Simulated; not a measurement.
**Li_i (void) in MgO (Fm-3m), charge +1**

One charge state (+1) of a interstitial in MgO (Fm-3m), run in a cell of 54 host atoms with 1 Li put in.

Calculated with an electronic-structure code; plane-wave PAW DFT, r2SCAN; relaxation and single points of a defect supercell at fixed charge in a uniform background.

### 1. The starting structure

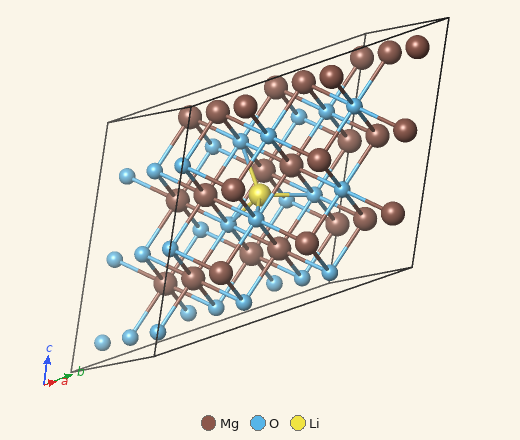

The cell as given, slightly off an axis (magnesium brown, oxygen blue, lithium yellow). Bonds to atoms that aren't drawn are left out.

The cell holds 55 atoms: 27 Mg, 27 O and 1 Li. Its edges and angles: a = 8.925 Å, b = 8.925 Å, c = 8.925 Å, α = 60.0°, β = 60.0°, γ = 60.0°. It derives from MgO (space group Fm-3m). Nearest the centre at fractional (0.250, 0.250, 0.917): Li55 at 0.00 Å, Mg25 at 1.82 Å, O2 at 1.82 Å, Mg19 at 1.82 Å, O24 at 1.82 Å, O12 at 1.82 Å, Mg7 at 1.82 Å, Mg29 at 1.82 Å. The cell carries charge +1.

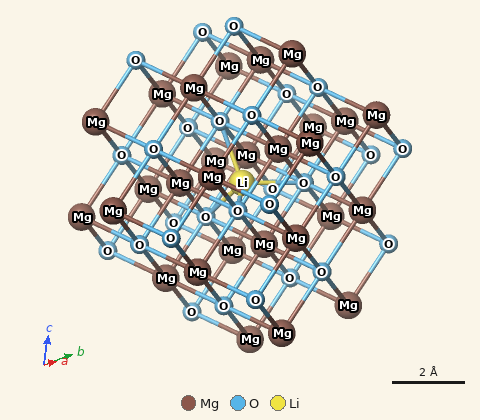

The atoms within 5 Å of the centre.

Structure file:

```xyz
55
Lattice="0.0000 6.3112 6.3112 6.3112 0.0000 6.3112 6.3112 6.3112 0.0000" Properties=species:S:1:pos:R:3 pbc="T T T"
Mg    0.0000    0.0000    0.0000
O     2.1037    2.1037    2.1037
Mg    2.1037    2.1037    0.0000
O     4.2075    4.2075    2.1037
Mg    4.2075    4.2075    0.0000
O     6.3112    6.3112    2.1037
Mg    2.1037    0.0000    2.1037
O     4.2075    2.1037    4.2075
Mg    4.2075    2.1037    2.1037
O     6.3112    4.2075    4.2075
Mg    6.3112    4.2075    2.1037
O     8.4150    6.3112    4.2075
Mg    4.2075    0.0000    4.2075
O     6.3112    2.1037    6.3112
Mg    6.3112    2.1037    4.2075
O     8.4150    4.2075    6.3112
Mg    8.4150    4.2075    4.2075
O    10.5187    6.3112    6.3112
Mg    0.0000    2.1037    2.1037
O     2.1037    4.2075    4.2075
Mg    2.1037    4.2075    2.1037
O     4.2075    6.3112    4.2075
Mg    4.2075    6.3112    2.1037
O     6.3112    8.4150    4.2075
Mg    2.1037    2.1037    4.2075
O     4.2075    4.2075    6.3112
Mg    4.2075    4.2075    4.2075
O     6.3112    6.3112    6.3112
Mg    6.3112    6.3112    4.2075
O     8.4150    8.4150    6.3112
Mg    4.2075    2.1037    6.3112
O     6.3112    4.2075    8.4150
Mg    6.3112    4.2075    6.3112
O     8.4150    6.3112    8.4150
Mg    8.4150    6.3112    6.3112
O    10.5187    8.4150    8.4150
Mg    0.0000    4.2075    4.2075
O     2.1037    6.3112    6.3112
Mg    2.1037    6.3112    4.2075
O     4.2075    8.4150    6.3112
Mg    4.2075    8.4150    4.2075
O     6.3112   10.5187    6.3112
Mg    2.1037    4.2075    6.3112
O     4.2075    6.3112    8.4150
Mg    4.2075    6.3112    6.3112
O     6.3112    8.4150    8.4150
Mg    6.3112    8.4150    6.3112
O     8.4150   10.5187    8.4150
Mg    4.2075    4.2075    8.4150
O     6.3112    6.3112   10.5187
Mg    6.3112    6.3112    8.4150
O     8.4150    8.4150   10.5187
Mg    8.4150    8.4150    8.4150
O    10.5187   10.5187   10.5187
Li    7.3631    7.3631    3.1556
```

Known beforehand: the electronic dielectric constant, 3.24, and the static one, 10.37, from a response run on this crystal (DFPT, PBEsol) at that run's own cell.

The cell's shortest repeat is 8.9 Å.

### 2. Relaxation, r2SCAN

Each atom starts 0.05 Å or so off its site in a random direction: a symmetric start keeps its symmetry, and would miss off-centre moves and Jahn–Teller distortions. Forces are taken at one point at (¼, ¼, ¼). The cell holds 1 electron fewer than the neutral one, with a uniform background that keeps it neutral on the whole.

qp1.relax/input.yaml reads:

```yaml
crystal:
  lattice:
    - [0.0, 2.10374764, 2.10374764]
    - [2.10374764, 0.0, 2.10374764]
    - [2.10374764, 2.10374764, 0.0]
  atoms:
    - { symbol: Mg, position: [0.0, 0.0, 0.0] }
    - { symbol: O, position: [0.5, 0.5, 0.5] }
  supercell: [3, 3, 3]
  defects: [{ interstitial: { symbol: Li, position: [0.25, 0.25, 0.916667] } }]
total_charge: 1
basis:
  ecutwfc: 500
  xc_grid: 2
hamiltonian:
  xc: r2scan
  pseudopotentials: { kind: paw, paw: { folder: soft_1 } }
kpoints:
  mp_grid: { grid: [1, 1, 1], shift: [0.25, 0.25, 0.25] }
scf:
  occupations: { method: fixed }
  max_iter: 100
output:
  forces: true
  charged_corrections: { epsilon: 3.24, static_epsilon: 10.37 }
relax:
  f_tol: 0.02
  max_steps: 80
  random_displacement: { amplitude: 0.05, seed: 1627 }
checkpoint:
  write: "../qp1.relax.run"
  compress: false
  write_wavefunctions: true
  write_every: 100000
```

Command:

```
dft run input.yaml --threads 4 --pin off --max-ram 7536MiB --backend cpu --events-out ev --progress --plain --runs-dir out
```

Numbers of over 12 decimals in the logs are rounded to 6 here.

What it wrote:

```text
[... repeated set-up lines and file paths are left out, and long positions are rounded to six places ...]
Engine: dft, aarch64-unknown-linux-gnu
Pseudopotentials: kind: paw
Pseudopotential: Mg, paw, valence charge 10, recommended cutoff 500 eV (meta_gga), soft_1/Mg.paw
Pseudopotential: O, paw, valence charge 6, recommended cutoff 500 eV (meta_gga), soft_1/O.paw
Pseudopotential: Li, paw, valence charge 3, recommended cutoff 500 eV (meta_gga), soft_1/Li.paw
Functional definition: r2SCAN
  parameter k0 = 0.174
  parameter k1 = 0.065
  parameter a1 = 4.9479
  exchange = r2scan_x(k0 = k0, k1 = k1, a1 = a1)
  correlation = r2scan_c
Crystal: 55 atoms, lattice volume = 502.776 Å³
Basis set: ecut = 500 eV, 12675 PW (Γ), exchange–correlation on 144×144×144 points (8 copies of the dense FFT grid, shifted against one another)
Bands: 272, of which v1, the nominal top of the filled ones, is band 217 counted from 1 (216 counted from 0)
Symmetry: 1 space group operations
k-points: 1
Non-local potential: Mg, projectors of the file, l = 0: 3, l = 1: 2, l = 2: 1
Non-local potential: O, projectors of the file, l = 0: 2, l = 1: 2, l = 2: 1
Non-local potential: Li, projectors of the file, l = 0: 3, l = 1: 2, l = 2: 1
PAW form: soft (Blöchl's): semilocal exchange-correlation on the pseudo side does not see the compensation charge
PAW frozen core: Mg, regenerated for the run's functional (the file was generated under x = pbe(κ = 0.804, μ = 0.219515), c = pbe(β = 0.066725))
PAW frozen core: O, regenerated for the run's functional (the file was generated under x = pbe(κ = 0.804, μ = 0.219515), c = pbe(β = 0.066725))
PAW one-centre angular grid: Mg, 302 points (default); XC on 224 Gauss nodes
PAW one-centre angular grid: O, 302 points (default); XC on 160 Gauss nodes
PAW one-centre angular grid: Li, 302 points (default); XC on 295 of its mesh's 2161 points in the sphere
Initial density: superposition of atomic densities (chi_scale 0.1, normalization cell, long waves kept (reshape's long-wave potential 0.13 eV rms))
Initial wavefunctions: pseudopotential atomic-orbital guess
Functional: x = r2scan, c = r2scan; τ floored in thin density (d = 2e-4 eV/Å³)
SCF iter   1: F=—  HF=-67653.163626 eV  |F-HF|=—  |Δ(HF+E_count)|=         —  Δρ=8.56e-2  dr2=2.08e1  dr2_τ=1.92e0  ethr=3.10e-3  ⟨swp⟩=4.0  Hψ=782  notcnv=0  defer=53
preconditioner: auto → Resta (q_TF=auto, 2.662 Å⁻¹)  ε∞=3.0  [insulator: Δε(μ)=5.194 eV  Ē_g=17.143 eV  n_scr=168 (ndim 8)  ℏωp=24.3 eV  f_vac=0.000  ε∞_Penn≈3.0]
SCF iter   2: F=—  HF=-67659.551902 eV  |F-HF|=—  |Δ(HF+E_count)|=    6.39e0  Δρ=4.32e-2  dr2=6.08e0  dr2_τ=2.68e-1  ethr=3.10e-3  ⟨swp⟩=2.0  Hψ=488  notcnv=0  defer=47
SCF iter   3: F=—  HF=-67663.455997 eV  |F-HF|=—  |Δ(HF+E_count)|=    3.90e0  Δρ=9.49e-3  dr2=2.58e-1  dr2_τ=3.04e-2  ethr=1.40e-3  ⟨swp⟩=3.0  Hψ=420  notcnv=0  defer=53
SCF iter   4: F=—  HF=-67663.658955 eV  |F-HF|=—  |Δ(HF+E_count)|=   2.03e-1  Δρ=3.24e-3  dr2=4.18e-2  dr2_τ=5.39e-3  ethr=5.94e-5  ⟨swp⟩=2.0  Hψ=397  notcnv=0  defer=53
SCF iter   5: F=—  HF=-67663.655027 eV  |F-HF|=—  |Δ(HF+E_count)|=   3.93e-3  Δρ=8.27e-4  dr2=1.73e-3  dr2_τ=1.84e-4  ethr=9.63e-6  ⟨swp⟩=2.0  Hψ=336  notcnv=0  defer=53
SCF iter   6: F=—  HF=-67663.658192 eV  |F-HF|=—  |Δ(HF+E_count)|=   3.16e-3  Δρ=2.19e-4  dr2=1.57e-4  dr2_τ=1.94e-5  ethr=3.99e-7  ⟨swp⟩=2.0  Hψ=336  notcnv=0  defer=53
SCF iter   7: F=-67663.658214 eV  HF=-67663.658211 eV  |F-HF|=3.80e-6  |Δ(HF+E_count)|=   1.87e-5  Δρ=5.49e-5  dr2=7.95e-6  dr2_τ=1.39e-6  ethr=2.30e-9  ⟨swp⟩=2.0  Hψ=827  notcnv=0
SCF 1 converged in 7 iterations: F = -67663.658214 eV  dr2 = 7.95e-6
  greatest PAW one-centre occupation: 1.000 electrons in one spin orbital (limit 2), on the Li atom at site 54 (counted from 0), in its partial waves of l = 0
relax step   1: F+E_penalty+E_count = -67663.65821437 eV  Δ(F+E_penalty+E_count) = +0.000e0 eV  max|allowed force component| = 3.892e0 eV/Å  Δτ_max = 0.0000 Å  (7 SCF iters, dr2 threshold 1.00e-5 eV, accepted)
[... the SCF cycles and remarks between the steps are left out from here to the last step ...]
relax step   2: F+E_penalty+E_count = -67665.81284524 eV  Δ(F+E_penalty+E_count) = -2.155e0 eV  max|allowed force component| = 2.574e0 eV/Å  Δτ_max = 0.0826 Å  (6 SCF iters, dr2 threshold 1.00e-4 eV, accepted)
relax step   3: F+E_penalty+E_count = -67667.23003477 eV  Δ(F+E_penalty+E_count) = -1.417e0 eV  max|allowed force component| = 6.667e-2 eV/Å  Δτ_max = 0.1919 Å  (6 SCF iters, dr2 threshold 1.00e-4 eV, accepted)
SCF iter   1: F=—  HF=-67667.230972 eV  |F-HF|=—  |Δ(HF+E_count)|=         —  Δρ=5.47e-4  dr2=6.89e-4  dr2_τ=4.04e-3  ethr=2.77e-6  ⟨swp⟩=5.0  Hψ=562  notcnv=0  defer=53
SCF iter   2: F=—  HF=-67667.231000 eV  |F-HF|=—  |Δ(HF+E_count)|=   2.75e-5  Δρ=2.97e-4  dr2=2.06e-4  dr2_τ=1.88e-5  ethr=1.59e-7  ⟨swp⟩=2.0  Hψ=481  notcnv=0  defer=53
SCF iter   3: F=—  HF=-67667.231112 eV  |F-HF|=—  |Δ(HF+E_count)|=   1.12e-4  Δρ=5.93e-5  dr2=1.09e-5  dr2_τ=2.37e-6  ethr=4.75e-8  ⟨swp⟩=2.0  Hψ=440  notcnv=0  defer=50
SCF iter   4: F=—  HF=-67667.231669 eV  |F-HF|=—  |Δ(HF+E_count)|=   5.57e-4  Δρ=1.99e-5  dr2=8.06e-7  dr2_τ=1.29e-7  ethr=2.51e-9  ⟨swp⟩=2.0  Hψ=334  notcnv=0  defer=46
SCF iter   5: F=—  HF=-67667.231669 eV  |F-HF|=—  |Δ(HF+E_count)|=   6.67e-7  Δρ=6.31e-6  dr2=1.14e-7  dr2_τ=1.14e-8  ethr=2.30e-11  ⟨swp⟩=4.0  Hψ=817  notcnv=0
SCF iter   6: F=-67667.231669 eV  HF=-67667.231669 eV  |F-HF|=4.16e-9  |Δ(HF+E_count)|=   5.72e-8  Δρ=1.75e-6  dr2=1.03e-8  dr2_τ=1.31e-9  ethr=2.30e-11  ⟨swp⟩=4.0  Hψ=789  notcnv=0
SCF 4 converged in 6 iterations: F = -67667.231669 eV  dr2 = 1.03e-8
relax step   4: F+E_penalty+E_count = -67667.23166938 eV  Δ(F+E_penalty+E_count) = -1.635e-3 eV  max|allowed force component| = 1.977e-2 eV/Å  Δτ_max = 0.0055 Å  (6 SCF iters, accepted)
NSCF: frozen V_eff on 1 k-points
the band table was solved once a step of the walk had ended and its energy, with any forces and stress, was formed, with the checks that follow a solve (1123 applications of the Hamiltonian). They found nothing against the state; [...]
iter 1 solved again at ethr=2.34e-12 eV; its pass at ethr=3.10e-3 eV (dr2=1.02e-8 eV) is discarded
SCF iter   1: F=—  HF=-67667.231669 eV  |F-HF|=—  |Δ(HF+E_count)|=         —  Δρ=1.75e-6  dr2=1.03e-8  dr2_τ=1.31e-9  ethr=2.34e-12  ⟨swp⟩=2.0  Hψ=969  notcnv=0
SCF iter   2: F=-67667.231669 eV  HF=-67667.231669 eV  |F-HF|=5.09e-10  |Δ(HF+E_count)|=  3.35e-10  Δρ=4.97e-7  dr2=9.87e-10  dr2_τ=2.21e-10  ethr=2.34e-12  ⟨swp⟩=3.0  Hψ=580  notcnv=0
SCF 5 converged in 2 iterations: F = -67667.231669 eV  dr2 = 9.87e-10
NSCF: frozen V_eff on 1 k-points
the band table was solved once a step of the walk had ended and its energy, with any forces and stress, was formed, with the checks that follow a solve (792 applications of the Hamiltonian). They found nothing against the state; [...]
SCF converged after 2 iterations
Free energy (F): -67667.231669 eV
Harris-Foulkes:  -67667.231669 eV  (|F-HF|=5.09e-10)
Internal energy: -67667.231669 eV  (E = F + TS)
E sigma→0 (E₀):  -67667.231669 eV
Fermi energy:    7.746247 eV
--- Per-component energies (eV) ---
  E_band       = -8467.917671
  E_kinetic    = 6620.576927
  E_local      = -45744.345037  (includes V_loc(G=0)·N_el)
  E_nonlocal   = 6641.047852
  E_hartree    = 15209.856160
  E_xc         = -2668.981668
  E_vxc        = -3844.260292  (∫ρ·V_xc dr)
  E_paw        = -12694.220001  (= ΣΔE_a)
  E_vpaw       = -2805.884102  (= ΣTr[D̂ρ^β])
  E_aug_tail   = 0.007820  (compensation charges beyond the density's cutoff)
  E_vtau       = 245.226693  (kinetic-family band-sum trace: ∫τ·v_τ [+ j·A + Jᵃ·Aᵃ] dr)
  E_ewald      = -35029.603694
  E_core_change = -1.570028  (= ΣΔE_core)
  E_smearing   = -0.000000  (= −TS)
  E_closure    = 0.000000  (closes the sum)
  E_deformation_potential = 18.663581  (in the stress; not in F)
  Σ components = -67667.231669   (vs F -67667.231669, Δ=0.00e0)
--- Forces (eV/Å), atoms counted from 1 ---
  atom   1  Mg     0.01475909     0.00975477    -0.00132246
  atom   2  O     -0.00161379    -0.00024932    -0.00043513
  [... 3 atoms left out ...]
  atom   6  O     -0.00180380    -0.00180734    -0.00424181
  atom   7  Mg    -0.01382713     0.00908036     0.00099180
  atom   8  O     -0.00630485     0.00044937    -0.00499240
  [... 3 atoms left out ...]
  atom  12  O     -0.00815505     0.00115149    -0.00335630
  [... 6 atoms left out ...]
  atom  19  Mg    -0.00489234    -0.00726894    -0.00741615
  [... 4 atoms left out ...]
  atom  24  O     -0.00584115    -0.00458553    -0.00136278
  atom  25  Mg     0.00797981    -0.00392992     0.00379950
  [... 3 atoms left out ...]
  atom  29  Mg     0.00155039    -0.00126240    -0.00206142
  [... 25 atoms left out ...]
  atom  55  Li     0.00817446     0.01995018     0.01516003
  max |Σ_I F_I| component: 3.28e-2 eV/Å
--- Charged-cell corrections in eV (Makov–Payne, q = +1.000 e, ε = 10.370) ---
  F (periodic)     = -67667.231669  (uncorrected; the corrections below are reported, never added to it)
  E_corr1          = +0.252188  (monopole, q²α_M/2εL)
  F Makov-Payne    = -67666.979481  (F + E_corr1; no measured alignment; for a localised charge, not one spread in a band: unchecked)
  no potential alignment in this run, which stands beside a crystal: run the host's input off dft write-host-input, and read the two finished runs by dft place-levels (neither reads a slab, a wire or a sheet, whose cell leaves a vacuum)
--- Band table (eV) ---
  k-point 0: bands = ["-67.4074", "-67.3985", "-67.3959", "-67.3941", [... 264 left out ...] "21.2849", "21.2854", "21.3827", "21.5305"]
--- Relaxed structure (4 steps of the walk, 4 accepted, 0 SCFs on fresh bases) ---
  F+E_penalty+E_count = -67667.23166938 eV   max|allowed force component| = 1.977e-2 eV/Å
  atoms:
    - { symbol: Mg, position: [-1.470275427233221e-5, -0.001328, -0.000127] }
    - { symbol: O, position: [0.169010, 0.167920, 0.160469] }
    [... 3 atoms left out ...]
    - { symbol: O, position: [0.169141, 0.168089, 0.834995] }
    - { symbol: Mg, position: [-0.030391, 0.342976, 0.009906] }
    - { symbol: O, position: [0.167100, 0.500441, 0.167480] }
    [... 3 atoms left out ...]
    - { symbol: O, position: [0.168896, 0.493582, 0.834940] }
    [... 6 atoms left out ...]
    - { symbol: Mg, position: [0.344048, -0.031137, 0.009835] }
    [... 4 atoms left out ...]
    - { symbol: O, position: [0.494391, 0.167956, 0.835089] }
    - { symbol: Mg, position: [0.344337, 0.342781, 0.010072] }
    [... 3 atoms left out ...]
    - { symbol: Mg, position: [0.344007, 0.342679, 0.635800] }
    [... 25 atoms left out ...]
    - { symbol: Li, position: [0.250303, 0.249748, 0.916576] }
```

Run time: 44 s. Hardware: 4 threads of Arm Neoverse V2, shared host; peak memory 1.5 GiB.

The steps of the relaxation:

```
step  energy less that of the first step (eV)  largest force component (eV/Å)
   1                                   0.0000                          3.8921
   2                                  -2.1546                          2.5739
   3                                  -3.5718                          0.0667
   4                                  -3.5735                          0.0198
```

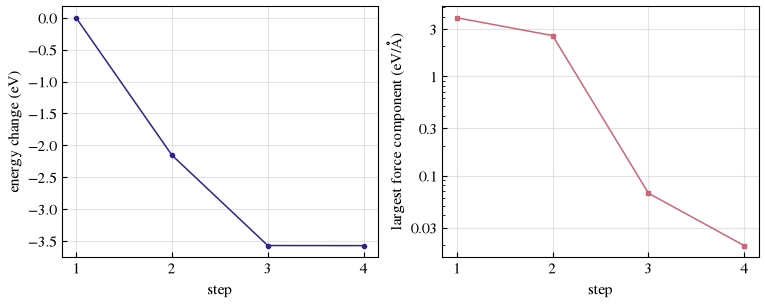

Energy and largest force along the relaxation.

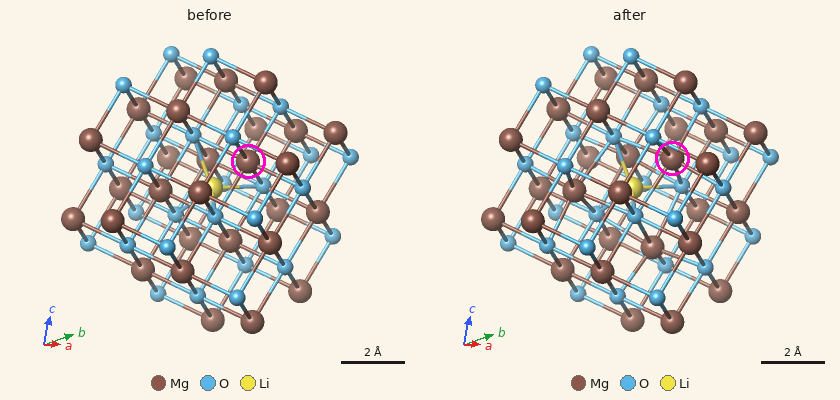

Before and after: the atoms that start within 5 Å of the centre. Mg25, which moves most, is ringed if it is among them.

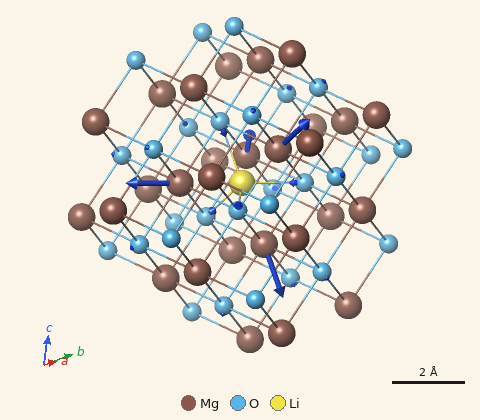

Displacements in the relaxation from the typed sites near the centre, exaggerated, the mean shift taken out; the longest in the cell stands for 0.23 Å.

The atoms that moved most (Å, from the sites as typed, ahead of the random displacement, the mean shift of all atoms taken out):

```csv
atom,dx,dy,dz,length
Mg25,0.129,0.132,0.130,0.226
Mg7,0.130,-0.131,-0.130,0.225
Mg29,-0.130,-0.129,0.128,0.223
Mg19,-0.128,0.128,-0.128,0.222
O24,0.025,-0.026,-0.026,0.045
O6,0.026,0.025,0.026,0.044
O2,-0.025,-0.026,0.024,0.043
O12,-0.024,0.023,-0.025,0.042
```

The largest force component ends at 0.0198 eV/Å, within the tolerance of 0.02 eV/Å. The energy fell by 3.57 eV, counted from the randomly displaced start.

Neighbours of Li55 at the end:

```csv
atom,distance (Å)
O12,1.777
O2,1.777
O24,1.779
O6,1.781
Mg25,2.045
Mg7,2.046
Mg29,2.046
Mg19,2.047
```

(Part 1 of 2 ends here.)

[Logs are printed without paths, hosts, clocks, repeated set-up lines and the standing remarks that a program may print on its own settings, such as how far it seeks lower states.]

[Hosts, paths, dates, database ids (printed as entryN), source tags and the programs' standing remarks are cut or masked in the printed files.]

[A defect's name tells the site on which it was built; relaxed atoms can leave that site.]

[For some hosts the program warned that the k-mesh of the response run may be too coarse for force constants and the static dielectric constant; such warnings are not shown here.]
